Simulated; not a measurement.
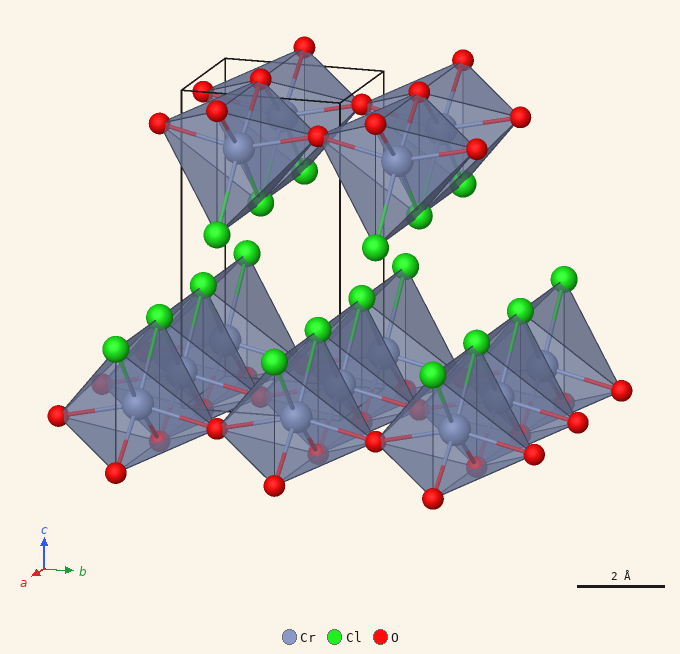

Fig. 1: The input geometry (polyhedral view of the cell of the calculation, repeated 2 × 2 × 1, seen slightly off an axis; polyhedra are completed across the faces of the cell).

Single-point calculation of CrClO

- system: CrClO (6 atoms in the cell)
- method: DFT, PBE, dispersion d3bj, plane waves, PAW, Ueff = 6 eV on Cr d, spin-polarised

The structure derives from a Materials Project entry. Figures and captions count atoms from 1; the log counts them from 0 in places.

## Input
```yaml
crystal:
  lattice:
    - [3.2109676634, 0.0, 0.0]
    - [0.0, 3.8857475832, 0.0]
    - [0.0, 0.0, 7.6135611106]
  atoms:
    - { symbol: Cr, position: [0.0, 0.0, 0.1119212743], spin: 0.5 }
    - { symbol: Cr, position: [0.5, 0.5, 0.8880787257], spin: 1.0 }
    - { symbol: Cl, position: [0.0, 0.5, 0.6650592681], spin: 4.0 }
    - { symbol: Cl, position: [0.5, 0.0, 0.3349407319], spin: -2.0 }
    - { symbol: O, position: [0.5, 0.0, 0.9453678528], spin: -1.0 }
    - { symbol: O, position: [0.0, 0.5, 0.0546321472], spin: -0.5 }
basis:
  ecutwfc: 420
kpoints:
  mp_grid: { grid: [8, 8, 4] }
hamiltonian:
  xc: pbe
  dispersion: d3bj
  hubbard: { sites: [{ species: Cr, l: d, u_eff: 6.0 }], double_counting: fll }
scf:
  occupations: { method: tetrahedron }
output:
  forces: true
  eigenvalues: true
  stress: true
magnetization:
  spin_polarized: true
```

Hardware: 2 threads of Arm Neoverse V2, 24 GiB of memory available, shared host.

Launched with:
```bash
dft run input.yaml --threads 2 --pin off --max-ram 5120MiB --backend cpu --events-out ev --progress --plain --runs-dir out
```

## Log
```
Warning: output.forces, output.stress, relax.cell or npt_langevin: where a Kohn–Sham band that disperses or a degenerate level is filled in part under the method tetrahedron, the forces or the stress that this run publishes need not agree with its energy (scf.occupations.method in the input reference, under Limitations); prefer a smearing scheme for the forces or the stress
Cr: projections on atomic orbitals take those of the free atom [Ne] 3s2 3p6 3d5 4s1, of charge +0.00 (hamiltonian.pseudopotentials.projection_atoms); the dataset's partial waves leave at most 7.0e-7 of an orbital's norm unspanned inside its sphere
Cl: projections on atomic orbitals take those of the free atom [Ne] 3s2 3p5, of charge +0.00 (hamiltonian.pseudopotentials.projection_atoms); the dataset's partial waves leave at most 2.1e-7 of an orbital's norm unspanned inside its sphere
O: projections on atomic orbitals take those of the free atom [He] 2s2 2p4, of charge +0.00 (hamiltonian.pseudopotentials.projection_atoms); the dataset's partial waves leave at most 1.9e-8 of an orbital's norm unspanned inside its sphere
Engine: dft, aarch64-unknown-linux-gnu
Pseudopotentials: kind: paw
Pseudopotential: Cr, paw, valence charge 14, recommended cutoff 420 eV (normal), Cr.paw
Pseudopotential: Cl, paw, valence charge 7, recommended cutoff 420 eV (normal), Cl.paw
Pseudopotential: O, paw, valence charge 6, recommended cutoff 420 eV (normal), O.paw
Functional definition: PBE
  parameter kappa = 0.804
  parameter beta = 0.06672455060314922
  exchange = pbe_x(kappa = kappa, mu = beta*pi^2/3)
  correlation = pbe_c(beta = beta)
Crystal: 6 atoms, lattice volume = 94.994 Å³
Basis set: ecut = 420 eV, 1891 PW (Γ), exchange–correlation on 48×54×108 points (8 copies of the dense FFT grid, shifted against one another)
Bands: 38, of which v1, the nominal top of the filled ones, is band 27 counted from 1 (26 counted from 0)
Symmetry: 4 space group operations
Space group: Pmm2 (ITA 25), of the structure as read, at distance tolerance 4.6e-5 Å
Magnetic group: BNS 25.57 (UNI 155), of the structure as read, at distance tolerance 4.6e-5 Å
k-points: 75 of 256 (time reversal used)
Non-local potential: Cr, projectors of the file, l = 0: 3, l = 1: 2, l = 2: 3, l = 3: 1
Non-local potential: Cl, projectors of the file, l = 0: 2, l = 1: 2, l = 2: 2
Non-local potential: O, projectors of the file, l = 0: 2, l = 1: 2, l = 2: 1
PAW form: soft (Blöchl's): semilocal exchange-correlation on the pseudo side does not see the compensation charge
PAW one-centre angular grid: Cr, 590 points (default); XC on 64 Gauss nodes
PAW one-centre angular grid: Cl, 110 points (default); XC on 64 Gauss nodes
PAW one-centre angular grid: O, 110 points (default); XC on 64 Gauss nodes
Initial density: superposition of atomic densities (chi_scale 0.1, normalization cell, long waves kept (reshape's long-wave potential 0.63 eV rms))
Starting moments: Σ|m| = 9 μB on 6 of 6 sites
Initial wavefunctions: pseudopotential atomic-orbital guess
Functional: x = pbe(κ = 0.804, μ = 0.2195149727645171), c = pbe(β = 0.06672455060314922)
SCF iter   1: F=—  HF=-10040.424041 eV  |F-HF|=—  |Δ(HF+E_count)|=         —  Δρ=1.52e-1 (↑1.52e-1 ↓6.26e-2)  dr2=8.64e1  dr2_m=5.55e0  M=4.000 μB ∫|m|=5.969 μB  β_m=0.30  ethr=3.10e-3  ⟨swp⟩=6.3  Hψ=22794  notcnv=0  defer=51
preconditioner: auto → Kerker (q_TF=auto, 2.483 Å⁻¹)  [metal: no gap  n_scr=22 (ndim 8)  ℏωp=23.5 eV  f_vac=0.063]
spin=Collinear: Kerker preconditioning applied to the charge; magnetization (m = ρ↑ − ρ↓) channel mixes plain (no charge-response kernel on spin).
SCF iter   2: F=—  HF=-10040.081903 eV  |F-HF|=—  |Δ(HF+E_count)|=   3.42e-1  Δρ=1.20e-1 (↑9.10e-2 ↓1.20e-1)  dr2=7.23e0  dr2_m=8.59e0  M=5.863 μB ∫|m|=6.256 μB  β_m=0.30  ethr=3.10e-3  ⟨swp⟩=3.0  Hψ=12865  notcnv=0  defer=592
SCF iter   3: F=—  HF=-10043.761653 eV  |F-HF|=—  |Δ(HF+E_count)|=    3.68e0  Δρ=9.00e-2 (↑7.31e-2 ↓9.00e-2)  dr2=3.18e0  dr2_m=5.44e0  M=6.000 μB ∫|m|=6.405 μB  β_m=0.30  ethr=3.10e-3  ⟨swp⟩=2.0  Hψ=11305  notcnv=0  defer=770
SCF iter   4: F=—  HF=-10045.955234 eV  |F-HF|=—  |Δ(HF+E_count)|=    2.19e0  Δρ=6.70e-2 (↑6.70e-2 ↓5.87e-2)  dr2=1.43e0  dr2_m=3.32e0  M=6.000 μB ∫|m|=6.510 μB  β_m=0.30  ethr=3.10e-3  ⟨swp⟩=2.4  Hψ=11342  notcnv=0  defer=814
SCF iter   5: F=—  HF=-10047.057475 eV  |F-HF|=—  |Δ(HF+E_count)|=    1.10e0  Δρ=4.59e-2 (↑4.59e-2 ↓4.49e-2)  dr2=5.16e-1  dr2_m=1.77e0  M=6.000 μB ∫|m|=6.523 μB  β_m=0.30  ethr=2.65e-3  ⟨swp⟩=2.4  Hψ=7247  notcnv=0  defer=809
SCF iter   6: F=—  HF=-10047.665249 eV  |F-HF|=—  |Δ(HF+E_count)|=   6.08e-1  Δρ=3.54e-2 (↑3.54e-2 ↓3.23e-2)  dr2=1.63e-1  dr2_m=9.76e-1  M=6.000 μB ∫|m|=6.553 μB  β_m=0.30  ethr=9.56e-4  ⟨swp⟩=2.2  Hψ=7957  notcnv=0  defer=762
Mixer restart at iter 6: flushing history
spin-set hold released at iteration 6 (site moments contracting): the magnetisation degrees of freedom join the quasi-Newton model from the next iteration; the mixer history was flushed
SCF iter   7: F=—  HF=-10048.067857 eV  |F-HF|=—  |Δ(HF+E_count)|=   4.03e-1  Δρ=2.45e-2 (↑2.45e-2 ↓2.45e-2)  dr2=1.06e-1  dr2_m=5.10e-1  M=6.000 μB ∫|m|=6.573 μB  β_m=0.65  ethr=3.03e-4  ⟨swp⟩=2.5  Hψ=7715  notcnv=0  defer=769
SCF iter   8: F=—  HF=-10048.553665 eV  |F-HF|=—  |Δ(HF+E_count)|=   4.86e-1  Δρ=7.76e-3 (↑7.76e-3 ↓3.09e-3)  dr2=1.03e-1  dr2_m=8.90e-3  M=6.000 μB ∫|m|=6.767 μB  β_m=0.55  ethr=1.97e-4  ⟨swp⟩=3.3  Hψ=11440  notcnv=0  defer=797
SCF iter   9: F=—  HF=-10048.543529 eV  |F-HF|=—  |Δ(HF+E_count)|=   1.01e-2  Δρ=1.70e-3 (↑1.70e-3 ↓1.53e-3)  dr2=2.83e-2  dr2_m=1.20e-3  M=6.000 μB ∫|m|=6.770 μB  β_m=0.78  ethr=1.92e-4  ⟨swp⟩=2.6  Hψ=9070  notcnv=0  defer=859
SCF iter  10: F=—  HF=-10048.547224 eV  |F-HF|=—  |Δ(HF+E_count)|=   3.70e-3  Δρ=1.18e-3 (↑1.18e-3 ↓7.62e-4)  dr2=1.25e-2  dr2_m=3.12e-4  M=6.000 μB ∫|m|=6.813 μB  β_m=0.89  ethr=5.24e-5  ⟨swp⟩=2.5  Hψ=6268  notcnv=0  defer=863
SCF iter  11: F=—  HF=-10048.546998 eV  |F-HF|=—  |Δ(HF+E_count)|=   2.26e-4  Δρ=4.61e-4 (↑4.26e-4 ↓4.61e-4)  dr2=1.97e-3  dr2_m=3.21e-5  M=6.000 μB ∫|m|=6.857 μB  β_m=0.89  ethr=2.32e-5  ⟨swp⟩=2.5  Hψ=7988  notcnv=0  defer=868
SCF iter  12: F=—  HF=-10048.546674 eV  |F-HF|=—  |Δ(HF+E_count)|=   3.24e-4  Δρ=4.62e-4 (↑4.62e-4 ↓2.11e-4)  dr2=2.22e-4  dr2_m=7.21e-5  M=6.000 μB ∫|m|=6.856 μB  β_m=0.94  ethr=3.66e-6  ⟨swp⟩=2.4  Hψ=7951  notcnv=0  defer=871
SCF iter  13: F=—  HF=-10048.546753 eV  |F-HF|=—  |Δ(HF+E_count)|=   7.88e-5  Δρ=1.92e-4 (↑1.92e-4 ↓1.04e-4)  dr2=6.43e-5  dr2_m=8.02e-6  M=6.000 μB ∫|m|=6.846 μB  β_m=0.97  ethr=4.10e-7  ⟨swp⟩=3.0  Hψ=10009  notcnv=0  defer=871
SCF iter  14: F=—  HF=-10048.546756 eV  |F-HF|=—  |Δ(HF+E_count)|=   2.94e-6  Δρ=1.58e-4 (↑1.58e-4 ↓7.67e-5)  dr2=3.80e-5  dr2_m=3.24e-6  M=6.000 μB ∫|m|=6.843 μB  β_m=0.82  ethr=1.19e-7  ⟨swp⟩=2.2  Hψ=9989  notcnv=0  defer=871
SCF iter  15: F=—  HF=-10048.546751 eV  |F-HF|=—  |Δ(HF+E_count)|=   4.58e-6  Δρ=3.06e-5 (↑1.36e-5 ↓3.06e-5)  dr2=1.28e-6  dr2_m=1.52e-7  M=6.000 μB ∫|m|=6.841 μB  β_m=0.91  ethr=7.03e-8  ⟨swp⟩=2.6  Hψ=8829  notcnv=0  defer=871
SCF iter  16: F=-10048.546752 eV  HF=-10048.546752 eV  |F-HF|=6.13e-8  |Δ(HF+E_count)|=   5.02e-7  Δρ=7.05e-6 (↑5.94e-6 ↓7.05e-6)  dr2=5.70e-8  dr2_m=2.35e-8  M=6.000 μB ∫|m|=6.840 μB  ethr=1.85e-10  ⟨swp⟩=8.4  Hψ=28911  notcnv=0
SCF 1 converged in 16 iterations: F = -10048.546752 eV  dr2 = 5.70e-8
  greatest PAW one-centre occupation: 1.000 electrons in one spin orbital (limit 2), on the Cr atom at site 0 (counted from 0), in its partial waves of l = 0
```

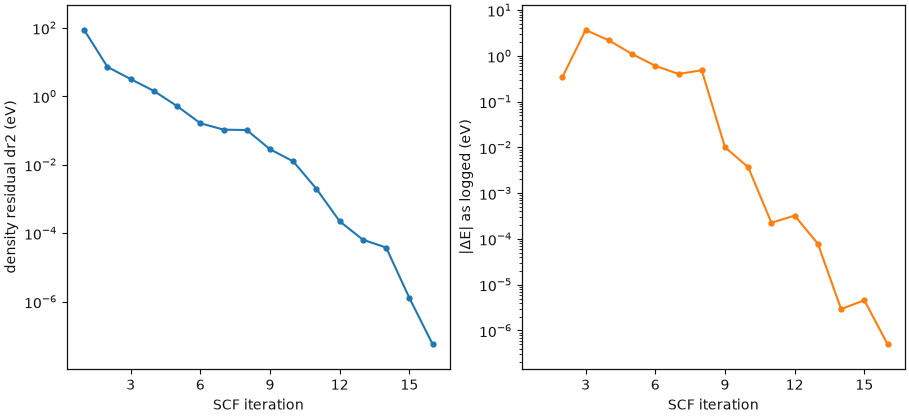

Fig. 2: Convergence of the self-consistent field: density residual dr2 and size of the energy change against the SCF iteration. The residual falls at every step.

```
this state was not tested for a lower state beside it, because cold or Methfessel-Paxton smearing, or corrected tetrahedra, fill the levels in a way that the test cannot read (fill_not_monotonic; see scf.lower_state_search)
SCF converged after 16 iterations
Magnetization: 6.0000 μB (30.0000 up, 24.0000 down)
Absolute magnetization: 6.8389 μB (∫|ρ↑−ρ↓|, with the PAW one-centre terms)
Spin contamination: 0.1343 ħ² per cell (⟨S²⟩ above its minimum at these occupations)
Per-site moments (μB) at R_I (Å): [(2.5720986072139302, 0.8213833746552495), (2.5720803157953553, 0.8213833746552496), (-0.06550534729186738, 0.963934759160181), (-0.06550854132504123, 0.963934759160181), (-0.1097882869727918, 0.8213833746552496), (-0.10978790235138534, 0.8213833746552495)]
Free energy (F): -10048.546752 eV
Harris-Foulkes:  -10048.546752 eV  (|F-HF|=6.13e-8)
Internal energy: -10048.546752 eV  (E = F + TS)
E sigma→0 (E₀):  -10048.546752 eV
Fermi energy:    6.102044 eV
--- Per-component energies (eV) ---
  E_band       = -686.557384
  E_kinetic    = 1351.289243
  E_local      = -7499.207901  (includes V_loc(G=0)·N_el)
  E_nonlocal   = 313.168570
  E_hartree    = 3243.875485
  E_xc         = -638.658368
  E_vxc        = -785.158518  (∫ρ·V_xc dr)
  E_hubbard    = 5.995968  (on-site DFT+U / exact-exchange correction)
  E_vhub       = -13.752910  (the Hubbard potential's part of the band-sum identity)
  E_paw        = -4024.823705  (= ΣΔE_a)
  E_vpaw       = -540.640859  (= ΣTr[D̂ρ^β])
  E_aug_tail   = 0.005770  (compensation charges beyond the density's cutoff)
  E_ewald      = -2798.990889
  E_disp       = -1.200927  (pairwise vdW)
  E_smearing   = -0.000000  (= −TS)
  E_closure    = 0.000000  (closes the sum)
  Σ components = -10048.546752   (vs F -10048.546752, Δ=0.00e0)
--- Forces (eV/Å), atoms counted from 1 ---
  atom   1  Cr     0.00000000     0.00000000     0.03589348
  atom   2  Cr     0.00000000     0.00000000    -0.03587634
  atom   3  Cl     0.00000000     0.00000000    -0.16548941
  atom   4  Cl     0.00000000     0.00000000     0.16546372
  atom   5  O      0.00000000     0.00000000    -0.05086500
  atom   6  O      0.00000000     0.00000000     0.05081884
  max |Σ_I F_I| component: 5.47e-5 eV/Å
--- Stress (GPa, compression-positive) ---
        3.006981       0.000000       0.000000
        0.000000       2.818142       0.000000
        0.000000       0.000000       2.479214
  P = ⅓ Tr σ = 2.7681 GPa (27.681 kbar)
--- Band table (eV; the first three rows and the last of 150) ---
  k-point 0 ↑: bands = ["-66.8815", "-66.8679", "-38.2109", "-38.2032", "-38.2026", "-38.1679", "-38.1546", "-38.1519", "-12.2716", "-10.8327", "-8.2178", "-8.0031", "-0.6006", "-0.5258", "0.7253", "1.7051", "1.8195", "1.8436", "2.4443", "3.1235", "3.1733", "3.3275", "3.6086", "3.9590", "4.4143", "4.4397", "5.2198", "5.3462", "5.7422", "5.8386", "8.3114", "8.8283", "8.9655", "9.0178", "12.0611", "13.9300", "15.4594", "15.4871"]
  k-point 1 ↑: bands = ["-66.8816", "-66.8677", "-38.2109", "-38.2032", "-38.2026", "-38.1679", "-38.1545", "-38.1519", "-12.2707", "-10.8330", "-8.2694", "-7.9423", "-0.6000", "-0.5860", "0.7985", "1.7052", "1.8209", "1.8223", "2.4443", "3.1060", "3.2063", "3.4088", "3.5563", "4.0415", "4.3541", "4.5120", "5.0754", "5.2792", "5.5704", "6.0138", "8.2664", "8.8593", "8.9226", "9.0771", "12.4308", "13.9319", "14.9869", "15.4320"]
  k-point 2 ↑: bands = ["-66.8818", "-66.8675", "-38.2109", "-38.2032", "-38.2025", "-38.1679", "-38.1545", "-38.1519", "-12.2698", "-10.8332", "-8.3060", "-7.8966", "-0.6406", "-0.5994", "0.8660", "1.7052", "1.8020", "1.8222", "2.4442", "3.0892", "3.2508", "3.5001", "3.5016", "4.1438", "4.2795", "4.5972", "4.9045", "5.1986", "5.4871", "6.1020", "8.2313", "8.8825", "8.9014", "9.1144", "13.0922", "13.5826", "14.6367", "15.3953"]
  k-point 74 ↓: bands = ["-63.6642", "-63.6640", "-35.1603", "-35.1602", "-35.0464", "-35.0463", "-34.9706", "-34.9706", "-11.1969", "-11.1968", "-7.5414", "-7.5413", "0.7186", "0.7186", "2.4183", "2.4184", "3.0600", "3.0600", "3.1924", "3.1924", "3.8181", "3.8182", "4.6382", "4.6383", "10.8204", "10.8205", "11.2825", "11.2826", "11.4030", "11.4031", "11.6564", "11.6564", "11.8906", "11.8907", "14.8152", "14.8152", "15.6762", "15.6762"]
Occupation matrices written to [file]
```

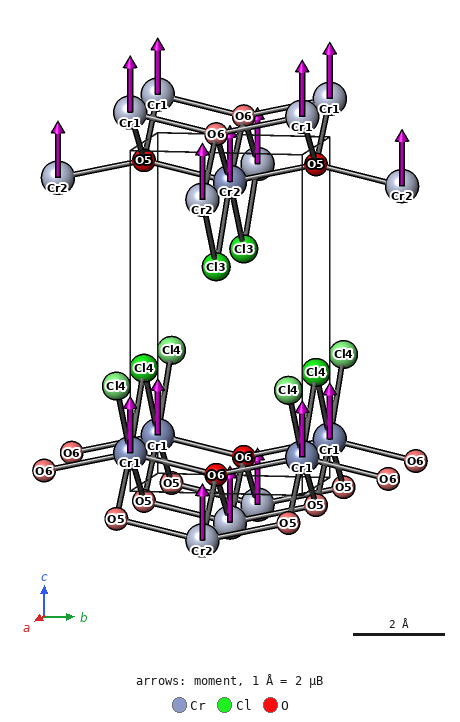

Fig. 3: Magnetic moments of the sites as pink arrows (ball-and-stick view of the cell of the calculation, seen slightly off an axis; neighbours outside the cell are drawn fainter; atoms are numbered from 1 in the order of the input); small moments hardly show. The run is collinear, so the axis drawn is arbitrary. Site moments: Cr1, Cr2 (2.57 μB); O5, O6 (−0.11 μB); Cl3, Cl4 (−0.07 μB). They are counted near the atoms and needn't add up to the moment of the cell.

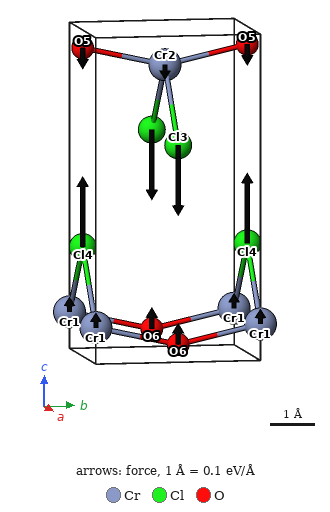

Fig. 4: Forces on the atoms as black arrows (ball-and-stick view of the cell of the calculation, seen slightly off an axis; atoms are numbered from 1 in the order of the input). The largest act on Cl3, Cl4 (0.17 eV/Å); O5, O6 (0.05 eV/Å). The geometry is not a stationary point of this energy.

## Summary

- outcome: converged
- space group (tolerance 0.01 Å): Pmmn (59)
- electrons treated: 54
- free energy: −10048.5468 eV
- Fermi energy: 6.102 eV
- gap on the k-point mesh: 1.93 eV
- net moment of the cell: 6.00 μB
- integrated absolute moment: 6.84 μB
- pressure: 2.77 GPa
- largest force (length of the vector): 0.165 eV/Å
- wall time: 45 s (CPU time 88 s)
- peak memory: 0.73 GiB

## Notes

Settings chosen away from the usual ones: scf.occupations.width removed; scf.occupations.method set to tetrahedron (from gaussian); hamiltonian.hubbard set to {"sites": [{"species": "Cr", "l": "d", "u_eff": 6.0}], "double_counting": "fll"}. The program warns: the state was not tested for a lower one.
